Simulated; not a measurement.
## InSe: Wannier-function calculation (part 1 of 2)

System: InSe (R3m, 4 atoms in the cell).
Method: maximally localised Wannier functions of r2SCAN bands, plane waves, PAW, no spin polarisation.

The structure derives from an entry of the Crystallography Open Database. The geometry comes from this level: r2scan-rvv10. It belongs to a series of runs on one base structure; here: all s p, disentangled.

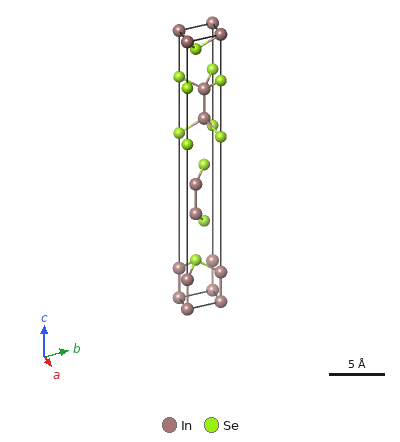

**Figure 1.** The input geometry (ball-and-stick view of the cell 3 times as large as that of the calculation, set on its symmetry axes, seen slightly off an axis). An atom can appear more than once, as a periodic image. Near neighbours in the periodic cell (some may lie outside the picture): In has 1 In at 2.79 Å and 3 Se at 2.64 Å; Se has 3 In at 2.64 Å.

## Summary

- outcome: converged
- space group (tolerance 0.01 Å): R3m (160)
- electrons treated: 58
- free energy: −22182.5985 eV
- total spread of the Wannier functions: 27.144 Å²
- Fermi energy: 6.977 eV
- gap on the k-point mesh: 0.82 eV
- hardware: 4 threads of Arm Neoverse V2, 24 GiB of memory available, shared host
- wall time: 78 s (CPU time 5 min)
- peak memory: 1.2 GiB

## Input file
```yaml
crystal:
  lattice:
    - [2.0105578949, 1.1607961418, 8.4106659994]
    - [-2.0105578949, 1.1607961418, 8.4106659994]
    - [0.0, -2.3215922836, 8.4106659994]
  atoms:
    - { symbol: In, position: [0.0004771579, 0.0004771579, 0.0004771579] }
    - { symbol: In, position: [0.1108703957, 0.1108703957, 0.1108703957] }
    - { symbol: Se, position: [0.6169580853, 0.6169580853, 0.6169580853] }
    - { symbol: Se, position: [0.8276943611, 0.8276943611, 0.8276943611] }
kpoints:
  mp_grid: { grid: [6, 6, 6] }
  band_path:
    path:
      - [[0.0, 0.0, 0.0], [-0.5, -0.5, -0.5], [-0.5, -0.179365384675, -0.820634615325]]
      - [[-0.179365384675, 0.179365384675, -0.5], [1.882169029005e-16, 1.882169029005e-16, -0.5], [0.0, 0.0, 0.0], [2.010532755612e-16, 0.3396826923375, -0.3396826923375]]
      - [[-0.3396826923375, 2.141000820399e-16, -0.6603173076625], [-0.5, 2.129237777107e-16, -0.5], [0.0, 0.0, 0.0]]
    npoints: 10
hamiltonian:
  xc: r2scan
scf:
  occupations: { method: fixed }
  n_extra_bands: 16
output:
  forces: false
  stress: false
  eigenvalues: true
  wannier:
    kmesh: [6, 6, 6]
    projections:
      - { species: Se, l: s, shell: 4 }
      - { species: Se, l: p, shell: 4 }
      - { species: In, l: s, shell: 5 }
      - { species: In, l: p, shell: 5 }
    minimise: true
    write_hr: true
    conv_tol: 1.0e-08
    max_iter: 3000
    disentanglement: { window: [-19.02, 23.8], frozen_window: [-1.02, 9.3] }
  write_density: true
  write_potential: true
  elf: true
  volumetric_format: npy
```

## File wannier.win
```
! dft wannier90 interface
! projections by site (counted from 0) and shell: 2 4S, 3 4S, 2 4P, 3 4P, 0 5S, 1 5S, 0 5P, 1 5P
! states of the run's bands (counted from 1): 1-54
num_bands = 54
num_wann  = 16
num_iter  = 2000
conv_tol = 1e-8
conv_window = 5
dis_win_min = -19.02
dis_win_max = 23.8
dis_froz_min = -1.02
dis_froz_max = 9.3
dis_num_iter = 10000
guiding_centres = true
ws_search_size = 3 2 2
write_hr = true

begin unit_cell_cart
Ang
       2.0105578948637635        1.160796141820921             8.4106659994
      -2.0105578948637635        1.160796141820921             8.4106659994
                      0.0       -2.321592283641842             8.4106659994
end unit_cell_cart

begin atoms_frac
In              0.0004771579             0.0004771579             0.0004771579
In              0.1108703957             0.1108703957             0.1108703957
Se              0.6169580853             0.6169580853             0.6169580853
Se              0.8276943611             0.8276943611             0.8276943611
end atoms_frac

mp_grid = 6 6 6
```

Launched with:
```bash
dft run input.yaml --threads 4 --pin off --max-ram 3686MiB --backend cpu --events-out ev --progress --plain --runs-dir out
```

## Log
```
basis.fft_grid_basis auto: the FFT boxes are laid along the combinations [[1, -1, 0], [0, 1, 0], [0, -1, 1]] of the cell's own vectors, 4.021, 8.725 and 4.021 Å long. The dense box has 30×64×30 points. Along the cell's own vectors, as sized, it would have 64×64×64, 4.55 times as many. Of the 6 symmetry operations that the crystal satisfies within crystal.symmetry.tolerance (time reversal apart; of a slab, those that keep its plane) the dense box along the cell's own vectors carries 6, and the one as laid loses 4 of those. basis.fft_grid_basis: typed keeps the cell's own vectors: state it where this run's energies or levels are differenced outside the engine with another run's, or held beside a run that keeps those vectors. Those combinations have planes normal to reciprocal vector 3, as the cell's own vectors have. Each planar average written beside output.write_density, output.write_potential has a row for each plane of the box: 30. The volumetric files lie along those combinations, not along the cell's own vectors: a cube or XSF file states them, and fields.json those of NumPy files.
scf.n_extra_bands = 16 over 29 filled bands (N_el = 58.0): the run solves 45 bands
Engine: dft, aarch64-unknown-linux-gnu
Pseudopotentials: kind: paw
Pseudopotential: In, paw, valence charge 13, recommended cutoff 500 eV (meta_gga), In.paw
Pseudopotential: Se, paw, valence charge 16, recommended cutoff 500 eV (meta_gga), Se.paw
Functional definition: r2SCAN
  parameter k0 = 0.174
  parameter k1 = 0.065
  parameter a1 = 4.9479
  exchange = r2scan_x(k0 = k0, k1 = k1, a1 = a1)
  correlation = r2scan_c
Crystal: 4 atoms, lattice volume = 117.775 Å³
Basis set: ecut = 500 eV, 3001 PW (Γ), FFT grids on a1−a2, a2, −a2+a3, exchange–correlation on 120×256×120 points (64 copies of the dense FFT grid, shifted against one another)
Bands: 45, of which v1, the nominal top of the filled ones, is band 29 counted from 1 (28 counted from 0)
Symmetry: 6 space group operations
Space group: R3m (ITA 160), of the structure as read, at distance tolerance 4.9e-5 Å
k-points: 32 of 216 (time reversal used)
Non-local potential: In, projectors of the file, l = 0: 2, l = 1: 2, l = 2: 2, l = 3: 2
Non-local potential: Se, projectors of the file, l = 0: 2, l = 1: 2, l = 2: 3, l = 3: 1
PAW form: soft (Blöchl's): semilocal exchange-correlation on the pseudo side does not see the compensation charge
PAW frozen core: In, regenerated for the run's functional (the file was generated under x = pbe(κ = 0.804, μ = 0.2195149727645171), c = pbe(β = 0.06672455060314922))
PAW frozen core: Se, regenerated for the run's functional (the file was generated under x = pbe(κ = 0.804, μ = 0.2195149727645171), c = pbe(β = 0.06672455060314922))
PAW one-centre angular grid: In, 590 points (default); XC on 289 of its mesh's 2783 points in the sphere
PAW one-centre angular grid: Se, 590 points (default); XC on 160 Gauss nodes
Initial density: superposition of atomic densities (neutral atoms: chi_scale 0, normalization atom), corrected by the library's trained network
Initial wavefunctions: pseudopotential atomic-orbital guess
Functional: x = r2scan, c = r2scan; τ floored in thin density (d = 2e-4 eV/Å³)
SCF iter   1: F=—  HF=-22182.586411 eV  |F-HF|=—  |Δ(HF+E_count)|=         —  Δρ=6.08e-3  dr2=3.37e-2  dr2_τ=1.55e-2  ethr=1.77e-3  ⟨swp⟩=5.0  Hψ=4919  notcnv=0  defer=444
preconditioner: auto → Resta (q_TF=auto, 2.424 Å⁻¹)  ε∞=2.3  [insulator: Δε(μ)=0.803 eV  Ē_g=18.691 eV  n_scr=30 (ndim 8)  ℏωp=21.1 eV  f_vac=0.090  ε∞_Penn≈2.3]
SCF iter   2: F=—  HF=-22182.597909 eV  |F-HF|=—  |Δ(HF+E_count)|=   1.15e-2  Δρ=2.25e-3  dr2=3.99e-3  dr2_τ=2.69e-4  ethr=5.81e-5  ⟨swp⟩=2.0  Hψ=2368  notcnv=0  defer=448
SCF iter   3: F=—  HF=-22182.598441 eV  |F-HF|=—  |Δ(HF+E_count)|=   5.32e-4  Δρ=7.73e-4  dr2=6.72e-4  dr2_τ=2.05e-5  ethr=6.88e-6  ⟨swp⟩=2.3  Hψ=1761  notcnv=0  defer=448
SCF iter   4: F=—  HF=-22182.598536 eV  |F-HF|=—  |Δ(HF+E_count)|=   9.43e-5  Δρ=2.14e-4  dr2=1.13e-4  dr2_τ=3.50e-6  ethr=1.16e-6  ⟨swp⟩=2.3  Hψ=1558  notcnv=0  defer=448
SCF iter   5: F=—  HF=-22182.598531 eV  |F-HF|=—  |Δ(HF+E_count)|=   4.83e-6  Δρ=6.08e-5  dr2=3.82e-6  dr2_τ=1.36e-7  ethr=1.94e-7  ⟨swp⟩=2.8  Hψ=1637  notcnv=0  defer=347
SCF iter   6: F=—  HF=-22182.598532 eV  |F-HF|=—  |Δ(HF+E_count)|=   6.66e-7  Δρ=1.53e-5  dr2=3.25e-7  dr2_τ=9.64e-9  ethr=6.59e-9  ⟨swp⟩=2.7  Hψ=1952  notcnv=0  defer=318
SCF iter   7: F=-22182.598532 eV  HF=-22182.598532 eV  |F-HF|=1.60e-8  |Δ(HF+E_count)|=   2.53e-7  Δρ=3.81e-6  dr2=2.33e-8  dr2_τ=1.96e-9  ethr=1.72e-10  ⟨swp⟩=13.4  Hψ=8114  notcnv=0
SCF 1 converged in 7 iterations: F = -22182.598532 eV  dr2 = 2.33e-8
  greatest PAW one-centre occupation: 1.000 electrons in one spin orbital (limit 2), on the Se atom at site 3 (counted from 0), in its partial waves of l = 2
```

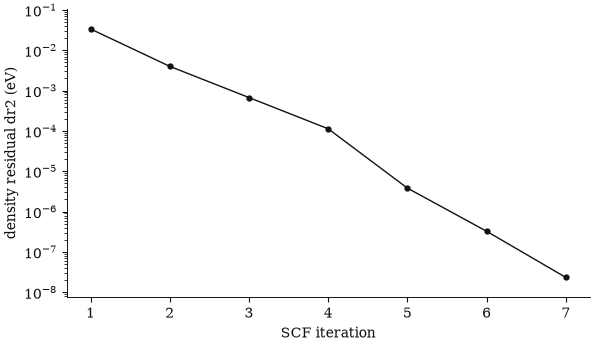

**Figure 2.** Convergence of the self-consistent field: density residual dr2 against the SCF iteration. The residual falls at every step.

```
NSCF: frozen V_eff on 73 k-points
NSCF: frozen V_eff on 34 k-points
the Wannier pass solved 34 of the 216 points of its mesh, and has the states at the others by symmetry: states obtained by the crystal's operations at points that were solved too leave a residual of 3.38e-13 eV (read by the count's bands and the next), within 5.56e-6 eV
NSCF: frozen V_eff on 34 k-points
the Wannier pass solved 34 of the 216 points of its mesh, and has the states at the others by symmetry: states obtained by the crystal's operations at points that were solved too leave a residual of 5.56e-13 eV (read by the count's bands and the next), within 5.56e-6 eV
SCF converged after 7 iterations
Free energy (F): -22182.598532 eV
Harris-Foulkes:  -22182.598532 eV  (|F-HF|=1.60e-8)
Internal energy: -22182.598532 eV  (E = F + TS)
E sigma→0 (E₀):  -22182.598532 eV
Fermi energy:    6.976787 eV
--- Per-component energies (eV) ---
  E_band       = -959.754950
  E_kinetic    = 723.000747
  E_local      = -7938.863472  (includes V_loc(G=0)·N_el)
  E_nonlocal   = -454.860084
  E_hartree    = 3661.455636
  E_xc         = -597.942860
  E_vxc        = -424.099351  (∫ρ·V_xc dr)
  E_paw        = -12219.683626  (= ΣΔE_a)
  E_vpaw       = -213.006891  (= ΣTr[D̂ρ^β])
  E_aug_tail   = -0.000400  (compensation charges beyond the density's cutoff)
  E_vtau       = 25.165610  (kinetic-family band-sum trace: ∫τ·v_τ [+ j·A + Jᵃ·Aᵃ] dr)
  E_ewald      = -5354.106024
  E_core_change = -1.598449  (= ΣΔE_core)
  E_smearing   = -0.000000  (= −TS)
  E_closure    = 0.000000  (closes the sum)
  Σ components = -22182.598532   (vs F -22182.598532, Δ=0.00e0)
--- Band table (eV; the first three rows and the last of 32) ---
  k-point 0: bands = ["-41.2651", "-41.2651", "-41.2619", "-41.2619", "-41.2358", "-41.2358", "-41.2338", "-41.2338", "-41.2239", "-41.2223", "-8.3951", "-8.1970", "-8.1970", "-8.1078", "-8.1078", "-8.0931", "-8.0931", "-7.9003", "-7.9003", "-7.8889", "-7.0318", "-6.6124", "0.5093", "3.6139", "5.4851", "5.5814", "5.5814", "5.6650", "5.6650", "8.9653", "9.5055", "11.6127", "11.6127", "12.7324", "12.8910", "12.8910", "14.9400", "16.1018", "16.5335", "16.5335", "16.8996", "17.3594", "17.3594", "18.2968", "18.7133"]
  k-point 1: bands = ["-41.2651", "-41.2650", "-41.2619", "-41.2619", "-41.2358", "-41.2358", "-41.2338", "-41.2338", "-41.2239", "-41.2223", "-8.4030", "-8.2843", "-8.2130", "-8.1929", "-8.1003", "-8.0884", "-8.0792", "-7.9427", "-7.9027", "-7.8113", "-6.7316", "-6.3614", "0.7010", "3.0829", "4.1997", "5.0720", "5.2604", "5.3842", "5.9124", "9.4236", "10.0349", "11.0478", "11.8439", "11.9714", "13.2943", "13.4783", "14.2289", "15.7643", "16.4677", "16.6140", "17.0585", "17.0913", "18.3979", "19.1216", "19.4694"]
  k-point 2: bands = ["-41.2651", "-41.2649", "-41.2619", "-41.2617", "-41.2358", "-41.2358", "-41.2338", "-41.2338", "-41.2238", "-41.2222", "-8.4849", "-8.3607", "-8.3298", "-8.1911", "-8.1146", "-8.0497", "-8.0443", "-7.9622", "-7.9070", "-7.7513", "-6.1096", "-5.8413", "0.7656", "1.8949", "3.0682", "4.7558", "4.8247", "4.8669", "5.7290", "8.7801", "9.3484", "11.1616", "11.5949", "12.0169", "13.9673", "14.0567", "14.7851", "15.3009", "15.9653", "16.8796", "17.5556", "18.0747", "18.7917", "20.2928", "20.8882"]
```
